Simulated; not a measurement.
# B_Si (+1) in a 108-atom cell of SiC (P6_3mc), part 2 of 2

Aim: the structure, spin and electronic states of B_Si in SiC (P6_3mc) with charge +1. The model is a cell of 108 host atoms with 1 Si taken out and 1 B put in.

Plane-wave PAW DFT, r2SCAN; relaxation and single points of a defect supercell at fixed charge in a uniform background.

So far: The structure; Geometry, r2SCAN.

## 3. Single point

Level of this step: plane-wave PAW DFT, r2SCAN; single point of a charged defect supercell on the structure relaxed with r2SCAN; PAW set soft_1.

Defect states can disperse in a cell of this size, so the energy is taken again at a 2×2×2 shifted mesh, on the relaxed structure. This run also reports how far each state near the gap is spread, and the spin density at the nuclei.

The sampling is now a 2×2×2 shifted mesh.

qp1_M2.point/input.yaml

```yaml
crystal:
  checkpoint: "../qp1_M2.relax.run"
  host: checkpoint
total_charge: 1
basis:
  ecutwfc: 500
  xc_grid: 2
hamiltonian:
  xc: r2scan
  pseudopotentials: { kind: paw, paw: { folder: soft_1 } }
kpoints:
  mp_grid: { grid: [2, 2, 2], shift: [0.5, 0.5, 0.5] }
magnetization:
  spin_polarized: true
  initial_magnetization: 2
  spin_locking: { lock_magnetization: hard }
scf:
  occupations: { method: fermi_dirac, width: 0.01 }
  max_iter: 100
output:
  forces: true
  eigenvalues: true
  charged_corrections:
    epsilon: [7.09, 7.09, 7.35]
    static_epsilon: [10.43, 10.43, 10.95]
    defect_position: [0.666667, 0.666667, 0.499722]
  eigenstates: { localisation: true }
  populations: true
  efg: {}
checkpoint:
  read: "../qp1_M2.relax.run"
  write: "../qp1_M2.point.run"
  compress: false
  write_wavefunctions: false
  write_every: 100000
```

Run with:

```
> dft run input.yaml --threads 4 --pin off --max-ram 15073MiB --backend cpu --events-out ev --progress --plain --runs-dir out
```

Numbers of over 12 decimals in the logs are rounded to 6 here.

Log:

```text
[...]
crystal.checkpoint: the structure is that of <dir>, a `relax` run, at its step 7: its result, under r2scan at a charge of 1 e; 108 atoms read, 0 with a starting moment; crystal.structure_sha256 for this input is
[...]
Crystal: 108 atoms, lattice volume = 1116.095 Å³
Basis set: ecut = 500 eV, 28399 PW (Γ), exchange–correlation on 144×144×240 points (8 copies of the dense FFT grid, shifted against one another)
Bands: 324, of which v1, the nominal top of the filled ones, is band 215 counted from 1 (214 counted from 0)
Symmetry: 1 space group operations
[...]
k-points: 4 of 8 (time reversal used)
[...]
Stability of the state it starts from, as read at its close in the collinear treatment: not read, because the mixer in use, unlike msr1, does not test its closes by its own steps (another_mixer); its run was given moments
Starting moments: Σ|m| = 2 μB on 108 of 108 sites; this step starts from the density that it was given
[...]
SCF iter   1: F=—  HF=-47655.705558 eV  |F-HF|=—  |Δ(HF+E_count)|=         —  Δρ=1.96e-3 (↑1.52e-3 ↓1.96e-3)  dr2=1.54e-1  dr2_τ=1.47e-3  dr2_m=1.08e-2  M=2.000 μB ∫|m|=2.245 μB  β_m=1.20  ethr=3.67e-5  ⟨swp⟩=7.4  Hψ=18826  notcnv=0
[...]
spin=Collinear: Kerker preconditioning applied to the charge; magnetization (m = ρ↑ − ρ↓) channel mixes plain (no charge-response kernel on spin).
SCF iter   2: F=—  HF=-47655.723176 eV  |F-HF|=—  |Δ(HF+E_count)|=   1.76e-2  Δρ=1.25e-3 (↑1.08e-3 ↓1.25e-3)  dr2=1.56e-1  dr2_τ=1.41e-4  dr2_m=8.31e-4  M=2.000 μB ∫|m|=2.256 μB  β_m=1.20  ethr=3.59e-5  ⟨swp⟩=3.1  Hψ=4896  notcnv=0  κ⁻¹=1.0e0(r=1)
[...]
SCF iter  12: F=-47655.712751 eV  HF=-47655.712751 eV  |F-HF|=1.36e-8  |Δ(HF+E_count)|=   4.30e-8  Δρ=1.12e-6 (↑1.12e-6 ↓1.10e-6)  dr2=3.80e-8  dr2_τ=2.15e-10  dr2_m=3.36e-10  M=2.000 μB ∫|m|=2.246 μB  ethr=2.33e-11  ⟨swp⟩=8.6  Hψ=11062  notcnv=0
SCF 1 converged in 12 iterations: F = -47655.712751 eV  dr2 = 3.80e-8
[...]
this state was not tested for a lower state beside it, because the mixer in use, unlike msr1, does not test its closes by its own steps (another_mixer; see scf.mixing.algorithm and scf.lower_state_search)
SCF converged after 12 iterations
Magnetization: 2.0000 μB (216.0000 up, 214.0000 down)
Absolute magnetization: 2.2511 μB (∫|ρ↑−ρ↓|, with the PAW one-centre terms)
[...]
Per-site moments (μB) at R_I (Å): [(0.000412188, 0.776818), (0.00128172, 0.776125), (0.00021829, 0.776710), [... 105 left out ...]
Free energy (F): -47655.712751 eV
[...]
Internal energy: -47655.705036 eV  (E = F + TS)
E sigma→0 (E₀):  -47655.708894 eV
Entropy (-TS):   -0.007716 eV (-0.071 meV/atom)
Fermi energy:    9.167196 (↑ 10.612120, ↓ 9.080604) eV
[...]
--- Forces (eV/Å), atoms counted from 1 ---
  atom   1  Si    -0.00599514     0.02619518    -0.00079764
  atom   2  Si     0.07149192    -0.06198049    -0.00815722
  [... 47 atoms left out ...]
  atom  50  Si     0.22844473    -0.04864974     0.01281123
  atom  51  Si    -0.05363347    -0.04140483    -0.10047853
  [... 7 atoms left out ...]
  atom  59  C      0.15216692    -0.15102155     0.07849345
  [... 3 atoms left out ...]
  atom  63  Si    -0.06187226    -0.04948179    -0.11335370
  [... 7 atoms left out ...]
  atom  71  C      0.16752152    -0.03595037    -0.01865695
  [... 26 atoms left out ...]
  atom  98  Si     0.10298554    -0.14156042     0.00369892
  atom  99  Si    -0.06781065    -0.01011011    -0.11859741
  [... 1 atom left out ...]
  atom 101  B     -0.36838140     0.06322115    -0.04581042
  [... 2 atoms left out ...]
  atom 104  C     -0.13473911     0.12084529    -0.00696442
  [... 2 atoms left out ...]
  atom 107  C      0.32032474     0.03058800     0.09372298
  [... 1 atom left out ...]
  max |Σ_I F_I| component: 3.59e-2 eV/Å
--- PAW observables at the nuclei: V_zz in 10²¹ V/m², potentials from the cell's mean, atoms counted from 1 ---
  [... 98 lines on atoms farther from the defect left out ...]
  atom  50  Si V_zz =    +0.960059   η = 0.9327   by run symmetry: allowed
            electrostatic potential = -1361.425099 V   contact ρ = 12851.062297 e/Å³   contact ρ_s (e/Å³): all electrons -0.109094, valence -0.104855
  atom  51  Si V_zz =    +0.680981   η = 0.5696   by run symmetry: allowed
[...]
atom  59  C  V_zz =    +0.291620   η = 0.9437   by run symmetry: allowed
[...]
atom  63  Si V_zz =    +0.725608   η = 0.8576   by run symmetry: allowed
[...]
atom  71  C  V_zz =    +0.871787   η = 0.1579   by run symmetry: allowed
[...]
atom  98  Si V_zz =    +0.924320   η = 0.9491   by run symmetry: allowed
[...]
atom  99  Si V_zz =    +0.585766   η = 0.6477   by run symmetry: allowed
[...]
atom 101  B  V_zz =    +0.540114   η = 0.3318   by run symmetry: allowed
[...]
atom 104  C  V_zz =    +0.311883   η = 0.3301   by run symmetry: allowed
[...]
atom 107  C  V_zz =    -0.237812   η = 0.7172   by run symmetry: allowed
[...]
F Makov-Payne    = n/a  (the rows are of the electrons' constant alone; dft place-levels tells what screens the charge)
[...]
--- Band table (eV; the first three rows and the last of 8) ---
[...]
[... further k-points left out ...]
--- Löwdin populations: 108 sites ---
  site symbol       q [e]    m [muB]
     0     Si      2.9267    -0.0035
     1     Si      2.9235    -0.0038
  [... 47 atoms left out ...]
    49     Si      2.9341    -0.0042
    50     Si      2.9518    -0.0066
  [... 7 atoms left out ...]
    58      C      4.7673     0.1076
  [... 3 atoms left out ...]
    62     Si      2.9499    -0.0090
  [... 7 atoms left out ...]
    70      C      4.7745     0.1436
  [... 26 atoms left out ...]
    97     Si      2.9347    -0.0049
    98     Si      2.9519    -0.0060
  [... 1 atom left out ...]
   100      B      2.9034     0.0062
  [... 2 atoms left out ...]
   103      C      4.7831     0.1077
  [... 2 atoms left out ...]
   106      C      4.7646     0.1017
  [... 1 atom left out ...]
  spilling = 0.009948 (of n_electrons = 430.000000)
```

The job ended after 6.7 min (4 threads of Arm Neoverse V2, shared host; peak memory 9.1 GiB; 25 min of CPU time).

The column dr2 measures how far the density is from self-consistency, as an energy; F and HF (Harris–Foulkes) agree once it is small.

Under r2SCAN at a 2×2×2 shifted mesh the largest force component on this structure is 0.37 eV/Å, so it isn't at rest in these settings.

States next to the filling edge at the first k-point, on the run's own zero (eigenstates.tsv). The participation number counts the atoms that a state is spread over, of 108; bands count from 0.

```csv
spin,band,energy (eV),occupation,participation,largest share on,share
down,209,8.618,1.00,63.7,C104,0.04
down,210,8.652,1.00,59.3,C59,0.04
down,211,8.760,1.00,66.2,C55,0.03
down,212,8.862,1.00,76.1,C68,0.02
down,213,8.913,1.00,72.2,C107,0.03
down,214,9.083,0.43,56.0,C104,0.05
down,215,9.238,0.00,41.5,C71,0.09
down,216,12.188,0.00,88.4,Si28,0.02
down,217,12.208,0.00,96.1,Si4,0.02
down,218,12.480,0.00,93.2,Si3,0.02
down,219,12.504,0.00,85.4,Si75,0.02
up,210,8.581,1.00,64.5,C59,0.03
up,211,8.711,1.00,67.4,C55,0.03
up,212,8.805,1.00,75.9,C68,0.02
up,213,8.855,1.00,71.9,C107,0.03
up,214,8.997,1.00,57.8,C71,0.05
up,215,9.117,1.00,60.1,C71,0.05
up,216,12.172,0.00,89.4,Si28,0.02
up,217,12.192,0.00,96.6,Si4,0.02
up,218,12.464,0.00,93.6,Si3,0.02
up,219,12.486,0.00,86.1,Si75,0.02
up,220,12.761,0.00,102.7,Si4,0.01
```

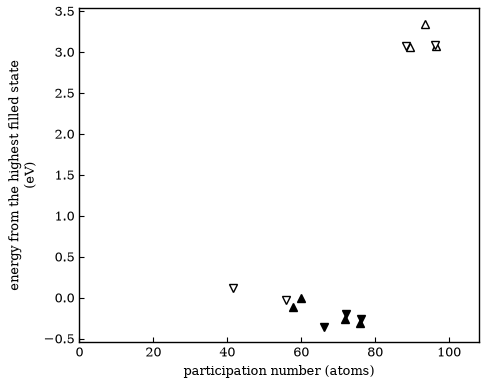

States next to the filling edge at the first k-point: energy against spread. Filled marks are occupied, open marks empty; triangles up and down are the spins.

Löwdin populations of the atoms near the centre, and their excess over far atoms of the same element, which can also hold differences between inequivalent host sites (the log counts sites from 0):

```csv
atom,distance from the centre (Å),electrons,excess
B101,0.05,2.903,-
C107,1.75,4.765,-0.198
C59,1.76,4.767,-0.196
C104,1.77,4.783,-0.180
C71,1.80,4.774,-0.188
Si63,3.04,2.950,0.011
Si51,3.04,2.952,0.013
Si98,3.04,2.935,-0.004
```

The largest moments in the atoms' spheres: C71 0.09, C104 0.06, C59 0.06, C107 0.06, C47 0.04, C35 0.03 μB.

Contact couplings A = (2/3) μ0 ge μB gN μN ρs / (2S h), for each element's most abundant magnetic isotope:

```
atom  isotope  distance from the centre (Å)  contact spin density (e/Å³)  A (MHz)
 C71      13C                          1.80                        0.147     12.2
B101      11B                          0.05                      -0.0938    -10.0
Si77     29Si                          3.05                       -0.139      9.1
Si65     29Si                          3.05                       -0.137      9.0
Si63     29Si                          3.04                       -0.127      8.3
Si53     29Si                          3.05                       -0.119      7.9
C104      13C                          1.77                       0.0935      7.8
 C59      13C                          1.76                       0.0910      7.6
 Si5     29Si                          3.05                       -0.115      7.6
Si98     29Si                          3.04                       -0.113      7.4
```

From the caveats of place-levels on the r2SCAN run of this state at a 2×2×2 shifted mesh, each cut to its opening words:

- charge +1 (2 μB): it parts from the run at its places by a charge that spreads by about 5.1 Å along one vector (2.6 Å or more is wide), by its potential at epsilon [7.09, 7.09, [...]
- charge +1 (2 μB): a band-filling correction moves a carrier to the host's band edge, which changes its energy by -0.220 eV
- charge +1 (2 μB): its alignment with the host at atomic sites is doubtful: the mean over the far sites moves by +0.1076 eV from their farther parts to their nearer, more than [...]
- charge +1 (2 μB): the host's ions (past the first shell or, of a walk that freed a part, those that it held) aren't shown at rest: they stand up to 0.049 Å off their sites, 1.53 [...]
- charge +1 (2 μB): its moments are held at its close (magnetization.spin_locking), by a field of 0.087 eV a Bohr magneton, and its energy and levels are of the state that this [...]
- charge +1 (2 μB): flagged: stability check not made

## 4. Outcome

* charge: +1
* total moment: 2.00 μB, locked in the input
* energy gained in the first finished relaxation of this state as set up: 3.93 eV, from the randomly displaced start
* largest displacement from the ideal sites: 0.14 Å
* neighbours of B101: C 1.72, C 1.75, C 1.76, C 1.84, Si 3.00, Si 3.01, Si 3.01, Si 3.02, Si 3.04, Si 3.04, Si 3.04, Si 3.06, Si 3.06, Si 3.07 Å
* move of B101 off its site: 0.04 Å
* states at the filling edge: filled in part
* largest moment in an atom's sphere: 0.09 μB on C71

What this shows: At charge +1 the cell relaxes by 3.93 eV from its start (a figure that depends in part on that start) in its first finished relaxation; after the last one (r2SCAN) atoms stand up to 0.14 Å from the ideal sites. place-levels (r2SCAN) holds charge +1 at 2 μB (lowest) and 0 μB (0.10 eV over the lowest), and puts (+1/0) at 0.00 eV (with band filling) above the valence top, with a gap of 2.37 eV. The energy fell by 3.933 eV from the randomly displaced start; against the sites as typed, C107 ends farthest off, by 0.14 Å, once the mean shift is taken out. Against a neutral run at the same places, place-levels reads the difference in charge as wide (5.11 Å where it is widest against the cell, wide from 2.62 Å); the carrier so read can be that of either run. Under r2SCAN at a 2×2×2 shifted mesh, some levels at the filling edge are filled in part, under a smearing of 0.01 eV. Under r2SCAN at a 2×2×2 shifted mesh, the place-levels run that reads this state adds a band-filling term of -0.22 eV, which it does where it finds carriers beyond a band edge of the host. Under r2SCAN the spin or a carrier reads as spread out; as far as it is, those hyperfine couplings shrink as the cell grows and aren't those of a centre alone. Limits: r2SCAN makes the gap too small and tends to spread out bound carriers; force components of up to 0.37 eV/Å remain in a run at the final settings.

[Logs are printed without paths, hosts, clocks, repeated set-up lines and the standing remarks that a program may print on its own settings, such as how far it seeks lower states.]

[Hosts, paths, dates, database ids (printed as entryN), source tags and the programs' standing remarks are cut or masked in the printed files.]

[A defect's name tells the site on which it was built; relaxed atoms can leave that site.]

[For some hosts the program warned that the k-mesh of the response run may be too coarse for force constants and the static dielectric constant; such warnings are not shown here.]
